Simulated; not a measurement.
Molecular dynamics of C₂H₆AlNS

C₂H₆AlNS, computed with RKS BLYP-d3bjatm/6-31G*.

The geometry comes from this level: PBE0-D4/def2-TZVP.

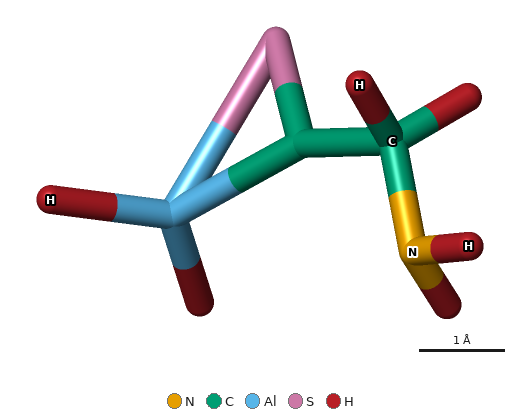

Fig. 1: The input geometry (stick view, seen at a tilt). Sticks mark near contacts.

### The input
```yaml
crystal:
  periodic: [false, false, false]
  atoms:
    - {symbol: N, position_ang: [-0.736220, 1.643330, -0.084288]}
    - {symbol: C, position_ang: [-0.834688, 0.422169, 0.686459]}
    - {symbol: C, position_ang: [0.103037, -0.615364, 0.215776]}
    - {symbol: Al, position_ang: [1.681323, -1.202159, -0.788727]}
    - {symbol: S, position_ang: [0.031013, -2.206707, 0.629610]}
    - {symbol: H, position_ang: [-1.057513, 1.494955, -1.032403]}
    - {symbol: H, position_ang: [-1.310544, 2.370741, 0.321002]}
    - {symbol: H, position_ang: [-0.524729, 0.636580, 1.720175]}
    - {symbol: H, position_ang: [-1.846976, -0.008333, 0.767187]}
    - {symbol: H, position_ang: [1.465855, -1.539242, -2.321320]}
    - {symbol: H, position_ang: [3.094942, -1.052971, -0.092969]}
basis:
  gaussian: {orbitals: "6-31G*"}
hamiltonian: {xc: {name: BLYP}, dispersion: d3bjatm}
md: {timestep: 0.5 fs, n_steps: 20, ensemble: nvt_langevin, temperature: 1000, initial_velocities: maxwell_boltzmann, friction: 0.01, seed: 225}
```

Hardware: 4 threads of Intel Xeon, 15 GiB of memory available, shared host.

Command:
```bash
dft run in.yaml --threads 4 --pin off --events-out ev --progress --plain --max-ram 10444MiB
```

### What the program printed
```
Functional definition: BLYP
  name "BLYP"
  cite "Becke, Phys. Rev. A 38, 3098 (1988) doi:10.1103/PhysRevA.38.3098"
  cite "Lee, Yang & Parr, Phys. Rev. B 37, 785 (1988) doi:10.1103/PhysRevB.37.785"
  parameter beta = 0.0042
  parameter a = 0.04918
  parameter b = 0.132
  parameter c = 0.2533
  parameter d = 0.349
  exchange = b88_x(beta = beta)
  correlation = lyp_c(a = a, b = b, c = c, d = d)
1192 factors; their error is unknown
mean field evaluation 1: about -21077.6108 eV, gradient 7.3e1 eV
mean field evaluation 2: about -20980.4286 eV, gradient 1.6e2 eV
mean field evaluation 4: about -21089.9497 eV, gradient 1.0e1 eV
mean field evaluation 8: about -21090.2568 eV, gradient 2.6e-1 eV
mean field evaluation 16: about -21090.1927 eV, gradient 3.3e-3 eV
mean field -21090.19266377 eV, -775.0502849477 hartree, gradient 3.5e-5 eV, S^2 0.000000; 0 other end points of the search recorded, 0 dependent functions left out
the calculation of the forces begins
reference -21090.19303604 eV, -775.0502986281 hartree; 27, 27 occupied and 68, 68 virtual orbitals, 1192 factors
md step     0: t =     0.00 fs  T =   909.1 K  F+E_penalty+E_count = -21090.75254905 eV  E_kin = 1.292600 eV  (30 SCF iters)
these checks for a lower state are left out or cut short: starts, cluster_reference, orbital_swaps, neighbouring_geometries, increment
1192 factors; their error is unknown
mean field -21090.15709636 eV, -775.0489778694 hartree, gradient 1.3e-5 eV, S^2 0.000000; 0 other end points of the search recorded, 0 dependent functions left out
[... from here on the field's lines of each further geometry are left out, up to the last ...]
md step     1: t =     0.50 fs  T =   912.3 K  F+E_penalty+E_count = -21090.71735820 eV  E_kin = 1.297187 eV  (32 SCF iters, 3 dispersion substeps)
md step     2: t =     1.00 fs  T =   879.1 K  F+E_penalty+E_count = -21090.64374678 eV  E_kin = 1.249964 eV  (32 SCF iters, 3 dispersion substeps)
md step     3: t =     1.50 fs  T =   770.1 K  F+E_penalty+E_count = -21090.54255124 eV  E_kin = 1.094947 eV  (32 SCF iters, 3 dispersion substeps)
md step     4: t =     2.00 fs  T =   701.9 K  F+E_penalty+E_count = -21090.42941461 eV  E_kin = 0.998034 eV  (33 SCF iters, 3 dispersion substeps)
md step     5: t =     2.50 fs  T =   594.1 K  F+E_penalty+E_count = -21090.31589582 eV  E_kin = 0.844717 eV  (33 SCF iters, 3 dispersion substeps)
md step     6: t =     3.00 fs  T =   562.0 K  F+E_penalty+E_count = -21090.20667780 eV  E_kin = 0.799065 eV  (33 SCF iters, 3 dispersion substeps)
md step     7: t =     3.50 fs  T =   511.5 K  F+E_penalty+E_count = -21090.10765615 eV  E_kin = 0.727305 eV  (32 SCF iters, 3 dispersion substeps)
md step     8: t =     4.00 fs  T =   427.5 K  F+E_penalty+E_count = -21090.02428030 eV  E_kin = 0.607831 eV  (33 SCF iters, 3 dispersion substeps)
md step     9: t =     4.50 fs  T =   406.8 K  F+E_penalty+E_count = -21089.96054002 eV  E_kin = 0.578470 eV  (33 SCF iters, 3 dispersion substeps)
md step    10: t =     5.00 fs  T =   379.7 K  F+E_penalty+E_count = -21089.91807062 eV  E_kin = 0.539864 eV  (33 SCF iters, 3 dispersion substeps)
md step    11: t =     5.50 fs  T =   349.8 K  F+E_penalty+E_count = -21089.89661462 eV  E_kin = 0.497378 eV  (33 SCF iters, 3 dispersion substeps)
md step    12: t =     6.00 fs  T =   366.8 K  F+E_penalty+E_count = -21089.89892719 eV  E_kin = 0.521488 eV  (33 SCF iters, 3 dispersion substeps)
md step    13: t =     6.50 fs  T =   405.7 K  F+E_penalty+E_count = -21089.92073538 eV  E_kin = 0.576837 eV  (33 SCF iters, 3 dispersion substeps)
md step    14: t =     7.00 fs  T =   425.3 K  F+E_penalty+E_count = -21089.95603232 eV  E_kin = 0.604670 eV  (33 SCF iters, 3 dispersion substeps)
md step    15: t =     7.50 fs  T =   458.7 K  F+E_penalty+E_count = -21090.00232438 eV  E_kin = 0.652257 eV  (33 SCF iters, 3 dispersion substeps)
md step    16: t =     8.00 fs  T =   462.0 K  F+E_penalty+E_count = -21090.05215939 eV  E_kin = 0.656934 eV  (32 SCF iters, 3 dispersion substeps)
md step    17: t =     8.50 fs  T =   533.5 K  F+E_penalty+E_count = -21090.10202122 eV  E_kin = 0.758500 eV  (32 SCF iters, 3 dispersion substeps)
md step    18: t =     9.00 fs  T =   614.2 K  F+E_penalty+E_count = -21090.14940855 eV  E_kin = 0.873366 eV  (31 SCF iters, 3 dispersion substeps)
md step    19: t =     9.50 fs  T =   653.5 K  F+E_penalty+E_count = -21090.18962416 eV  E_kin = 0.929194 eV  (33 SCF iters, 3 dispersion substeps)
the calculation of the forces begins
reference -21089.65866836 eV, -775.0306609781 hartree; 27, 27 occupied and 68, 68 virtual orbitals, 1192 factors
1192 factors; their error is unknown
mean field evaluation 192: about -21089.7219 eV, gradient 2.2e-1 eV
mean field -21089.65829562 eV, -775.0306472803 hartree, gradient 4.1e-5 eV, S^2 0.000000; 1 other end points of the search recorded, 0 dependent functions left out
the calculation of the forces begins
reference -21089.65866836 eV, -775.0306609781 hartree; 27, 27 occupied and 68, 68 virtual orbitals, 1192 factors
md step    20: t =    10.00 fs  T =   694.1 K  F+E_penalty+E_count = -21090.22127939 eV  E_kin = 0.986951 eV  (31 SCF iters, 3 dispersion substeps)
```

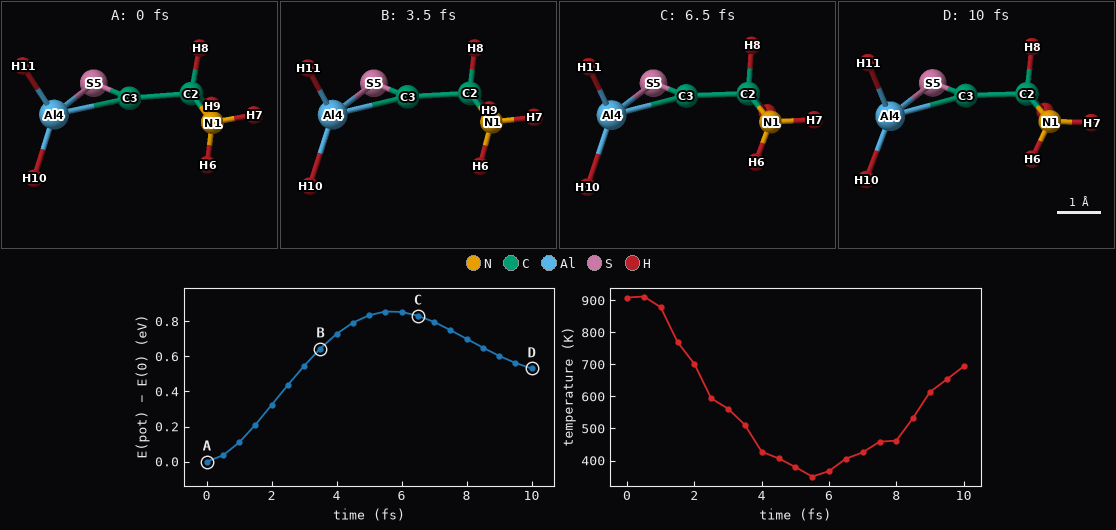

Fig. 2: Frames of the molecular dynamics (ball-and-stick, seen at a tilt) above the curves, on which the letters mark them. The trajectory kept here has 21 frames over 10 fs. The temperature starts at 909 K, ranges from 350 to 912 K and averages 486 K over the second half. The potential energy ends 0.531 eV above its first value. After an unweighted best fit of the last frame on the first, the root-mean-square displacement is 0.18 Å, and H6 has moved furthest (0.40 Å).

```
Total energy: -21090.22165212 eV, -775.0513502498 hartree
Atom 0 at    -0.770018     1.646047    -0.095987 Å, force     1.748486    -1.828825     1.191838 eV/Å
Atom 1 at    -0.885864     0.332112     0.659727 Å, force     0.889634     2.663905    -0.468217 eV/Å
Atom 2 at     0.119155    -0.628000     0.258527 Å, force     0.518651     1.733220    -2.016414 eV/Å
Atom 3 at     1.677286    -1.209369    -0.830199 Å, force     1.083537     0.742160     0.712429 eV/Å
Atom 4 at     0.002220    -2.174390     0.638679 Å, force     0.074604    -3.521152     0.893902 eV/Å
Atom 5 at    -0.633092     1.544223    -1.093393 Å, force    -0.274364    -0.261812    -0.338796 eV/Å
Atom 6 at    -1.486474     2.280084     0.133361 Å, force    -1.404861     1.020737     0.222872 eV/Å
Atom 7 at    -0.543174     0.477763     1.723245 Å, force    -0.826178     0.375609    -0.191305 eV/Å
Atom 8 at    -1.869315    -0.099753     0.585412 Å, force    -0.973359    -0.418828     0.439123 eV/Å
Atom 9 at     1.538122    -1.630888    -2.370743 Å, force    -0.050804     0.029104     0.192058 eV/Å
Atom 10 at     3.089435    -0.738923    -0.006443 Å, force    -0.785347    -0.534118    -0.637490 eV/Å
Dipole moment:    -0.585746     0.170538     0.031296 e Å
```

### Trajectory as extended XYZ (Å, eV, eV/Å), 9 of the 21 frames kept, from step=0 to step=20
```
11
Properties=species:S:1:pos:R:3:forces:R:3 step=0 time_fs=0.0 energy=-21090.75255 temperature=909.1
N    -0.7362    1.6433   -0.0843    0.6875   0.3311  -0.0492
C    -0.8347    0.4222    0.6865   -0.1775  -0.0277   0.1231
C     0.1030   -0.6154    0.2158    0.3171   0.7120  -0.3932
Al    1.6813   -1.2022   -0.7887    0.3217   0.2097  -0.2831
S     0.0310   -2.2067    0.6296   -0.3125  -1.4099   0.5399
H    -1.0575    1.4950   -1.0324   -0.2262  -0.1019  -0.5220
H    -1.3105    2.3707    0.3210   -0.3542   0.4153   0.2243
H    -0.5247    0.6366    1.7202    0.0518   0.1001   0.3234
H    -1.8470   -0.0083    0.7672   -0.3937  -0.1827   0.0884
H     1.4659   -1.5392   -2.3213   -0.0282  -0.0469  -0.1233
H     3.0949   -1.0530   -0.0930    0.1143   0.0010   0.0718
11
Properties=species:S:1:pos:R:3:forces:R:3 step=2 time_fs=1.0 energy=-21090.64375 temperature=879.1
N    -0.7423    1.6421   -0.0838    0.8596  -0.4252  -1.2220
C    -0.8397    0.4093    0.6879   -0.4104   0.1218  -0.9035
C     0.1065   -0.6272    0.2260    0.3003   1.5139  -0.7707
Al    1.6850   -1.2037   -0.7883   -0.2872   0.0766  -1.1642
S     0.0301   -2.1962    0.6305   -0.3150  -2.2518   0.7521
H    -1.0083    1.4976   -1.0807    0.0409   0.0259   0.7062
H    -1.3153    2.3698    0.2946   -0.6888   0.6827   0.3947
H    -0.5148    0.6186    1.6936    0.0755   0.2708   1.0804
H    -1.8547   -0.0265    0.7357   -0.2773  -0.1314   0.2360
H     1.4672   -1.5467   -2.3831    0.0607   0.0924   0.5853
H     3.0513   -1.0219   -0.0965    0.6418   0.0243   0.3058
11
Properties=species:S:1:pos:R:3:forces:R:3 step=5 time_fs=2.5 energy=-21090.31590 temperature=594.1
N    -0.7487    1.6409   -0.0855    0.7312  -0.5602  -1.8538
C    -0.8470    0.3904    0.6884   -0.5892   0.4495  -1.5896
C     0.1098   -0.6439    0.2389    0.2786   2.8017  -1.3256
Al    1.6881   -1.2059   -0.7888   -1.0328  -0.1121  -2.1313
S     0.0284   -2.1820    0.6316   -0.3248  -3.6045   1.0882
H    -0.9362    1.4996   -1.1376    0.0697   0.1590   1.9375
H    -1.3367    2.3823    0.2724   -0.4657   0.1946   0.1234
H    -0.4950    0.5939    1.6797   -0.1145   0.3523   1.3450
H    -1.8689   -0.0509    0.6887   -0.0213  -0.0188   0.4646
H     1.4696   -1.5676   -2.4698    0.1447   0.2414   1.3213
H     2.9964   -0.9772   -0.0966    1.3242   0.0970   0.6203
11
Properties=species:S:1:pos:R:3:forces:R:3 step=8 time_fs=4.0 energy=-21090.02428 temperature=427.5
N    -0.7538    1.6392   -0.0891    0.5232  -0.1390  -1.3228
C    -0.8536    0.3744    0.6852   -0.4698   0.8594  -1.0960
C     0.1134   -0.6555    0.2487    0.2266   3.8843  -1.7682
Al    1.6878   -1.2065   -0.7919   -1.3545  -0.2519  -2.5812
S     0.0271   -2.1717    0.6319   -0.3273  -4.7444   1.3572
H    -0.8551    1.5057   -1.1539   -0.1422   0.1161   1.9929
H    -1.3730    2.3950    0.2464    0.0454  -0.5442  -0.1988
H    -0.4629    0.5722    1.6975   -0.6954   0.1997   0.4416
H    -1.8873   -0.0711    0.6390    0.3618   0.1322   0.7205
H     1.4765   -1.5915   -2.5298    0.1647   0.3298   1.6743
H     2.9641   -0.9399   -0.0961    1.6675   0.1581   0.7806
11
Properties=species:S:1:pos:R:3:forces:R:3 step=10 time_fs=5.0 energy=-21089.91807 temperature=379.7
N    -0.7559    1.6382   -0.0917    0.3651   0.1254  -0.5439
C    -0.8600    0.3649    0.6816   -0.2264   1.0861  -0.7024
C     0.1155   -0.6591    0.2535    0.1888   4.3031  -1.9725
Al    1.6867   -1.2069   -0.7962   -1.2184  -0.2547  -2.5314
S     0.0250   -2.1673    0.6318   -0.3065  -5.2253   1.4526
H    -0.8059    1.5167   -1.1451   -0.2650  -0.0112   1.5159
H    -1.4033    2.3915    0.2289    0.3220  -0.8446  -0.3189
H    -0.4456    0.5531    1.7150   -1.0676   0.1321  -0.1983
H    -1.8972   -0.0830    0.6106    0.5066   0.1972   0.8448
H     1.4775   -1.6036   -2.5493    0.1684   0.3585   1.7605
H     2.9619   -0.9120   -0.0922    1.5331   0.1332   0.6937
11
Properties=species:S:1:pos:R:3:forces:R:3 step=12 time_fs=6.0 energy=-21089.89893 temperature=366.8
N    -0.7581    1.6389   -0.0954    0.3569   0.0731   0.4588
C    -0.8657    0.3559    0.6776   -0.0304   1.3505  -0.4788
C     0.1173   -0.6594    0.2582    0.1907   4.3993  -2.1173
Al    1.6850   -1.2071   -0.8017   -0.8268  -0.1730  -2.2304
S     0.0226   -2.1648    0.6329   -0.2669  -5.4350   1.4741
H    -0.7593    1.5301   -1.1277   -0.3353  -0.1550   0.7210
H    -1.4275    2.3774    0.2125    0.3579  -0.8103  -0.3311
H    -0.4418    0.5322    1.7300   -1.2845   0.1352  -0.6114
H    -1.9032   -0.0900    0.5891    0.5449   0.2051   0.9017
H     1.4787   -1.6129   -2.5506    0.1653   0.3701   1.7560
H     2.9736   -0.8819   -0.0805    1.1282   0.0399   0.4573
11
Properties=species:S:1:pos:R:3:forces:R:3 step=15 time_fs=7.5 energy=-21090.00232 temperature=458.7
N    -0.7619    1.6414   -0.0992    0.7535  -0.6529   1.7511
C    -0.8737    0.3434    0.6714    0.2242   1.7879  -0.3921
C     0.1193   -0.6540    0.2613    0.2368   3.8979  -2.1907
Al    1.6819   -1.2072   -0.8127    0.0239   0.0765  -1.4182
S     0.0157   -2.1651    0.6356   -0.1626  -5.1797   1.3610
H    -0.7027    1.5467   -1.0992   -0.2867  -0.3284  -0.5852
H    -1.4480    2.3373    0.1870   -0.2149  -0.0849  -0.1016
H    -0.4581    0.5042    1.7383   -1.3263   0.2077  -0.7789
H    -1.9038   -0.0959    0.5755    0.3722   0.1200   0.8488
H     1.4928   -1.6267   -2.5151    0.1227   0.3472   1.5422
H     3.0159   -0.8277   -0.0574    0.2572  -0.1913  -0.0363
11
Properties=species:S:1:pos:R:3:forces:R:3 step=18 time_fs=9.0 energy=-21090.14941 temperature=614.2
N    -0.7664    1.6440   -0.0984    1.5645  -1.6644   1.7095
C    -0.8810    0.3349    0.6644    0.5879   2.3383  -0.4027
C     0.1190   -0.6398    0.2611    0.4233   2.6646  -2.1355
Al    1.6793   -1.2086   -0.8240    0.7212   0.4332  -0.3088
S     0.0077   -2.1696    0.6377   -0.0222  -4.2798   1.0977
H    -0.6624    1.5476   -1.0891   -0.2211  -0.3346  -0.8336
H    -1.4610    2.2983    0.1573   -1.2060   0.8951   0.2339
H    -0.5039    0.4839    1.7320   -1.0805   0.3134  -0.5165
H    -1.8854   -0.0971    0.5768   -0.3441  -0.1717   0.6386
H     1.5183   -1.6326   -2.4421    0.0369   0.2244   0.9646
H     3.0626   -0.7718   -0.0272   -0.4598  -0.4185  -0.4471
11
Properties=species:S:1:pos:R:3:forces:R:3 step=20 time_fs=10.0 energy=-21090.22128 temperature=694.1
N    -0.7700    1.6460   -0.0960    1.7485  -1.8288   1.1918
C    -0.8859    0.3321    0.6597    0.8896   2.6639  -0.4682
C     0.1192   -0.6280    0.2585    0.5187   1.7332  -2.0164
Al    1.6773   -1.2094   -0.8302    1.0835   0.7422   0.7124
S     0.0022   -2.1744    0.6387    0.0746  -3.5212   0.8939
H    -0.6331    1.5442   -1.0934   -0.2744  -0.2618  -0.3388
H    -1.4865    2.2801    0.1334   -1.4049   1.0207   0.2229
H    -0.5432    0.4778    1.7232   -0.8262   0.3756  -0.1913
H    -1.8693   -0.0998    0.5854   -0.9734  -0.4188   0.4391
H     1.5381   -1.6309   -2.3707   -0.0508   0.0291   0.1921
H     3.0894   -0.7389   -0.0064   -0.7853  -0.5341  -0.6375
```

### Key numbers

- outcome: finished
- mean temperature over the second half: 486 K
- trajectory: 20 steps, 10 fs
- ensemble: nvt_langevin
- temperature in the input: 1000 K
- time step: 0.5 fs
- potential energy (last step): −21090.2217 eV
- mean-field energy (last step): −21089.6587 eV
- dispersion energy (last step): −0.5630 eV
- SCF solution under orbital rotations (last step): stable
- largest force (length of the vector) (last step): 3.634 eV/Å
- dipole moment (last step): 2.93 D
- wall time: 16 s (CPU time 58 s)
- peak memory: 0.16 GiB

So short a trajectory is not equilibrated. The logged temperature at the start can lie below the typed one, since it is counted over all degrees of freedom. The temperature stays far from the 1000 K of the thermostat over the second half: the run isn't equilibrated.
